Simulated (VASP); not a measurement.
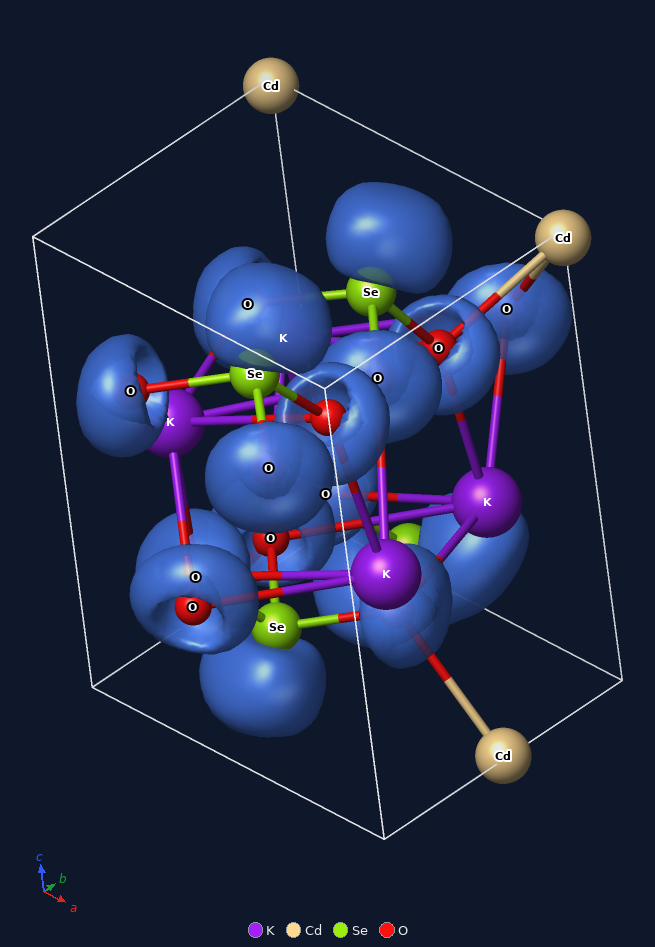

The picture shows: K₄Cd₂Se₄O₁₁ (cell with a defect). Isosurface of the electron localisation function at 0.8 (blue), seen slightly off an axis. Core shells and regions of very low density are left out. Sticks mark near contacts.

Not relaxed (largest force 0.8 eV/Å); computed pressure about 2 GPa in this cell.

Level of theory: Kohn-Sham DFT of a periodic cell, PBE, VASP PAW PBE potentials, recommended in VASP 6.6.1.

**Where are the electrons localised?**

At this value the surface marks out eleven regions wrapped around O (the valence shell of each) and four regions wrapped around Se (the valence shell of each), counted in one cell of 21 atoms. Any copies at cell faces, edges or corners count once.

Values along some short contacts:
Se–O (1.71 Å): the ELF peaks at about 0.75 between the atoms. Cd–O (2.26 Å): the ELF peaks at about 0.85 in the valence shell of O, 0.6 Å from its nucleus, and drops to about 0.10 between the two atoms; no shared electron pair shows on this line.

**Metal or insulator at this level of theory?**

It is gapped, with a Kohn–Sham gap of 1.6 eV on the k-point mesh (the band edges may lie off the mesh, which would make the gap smaller).

The PBE single point behind this (21 atoms in its input) took 27 min (wall time) on one MPI rank of AMD EPYC 7R13 (Zen 3). Launch command: `mpirun -np 1 vasp_std > vasp.out`. The host was shared with other jobs, which can slow a run.
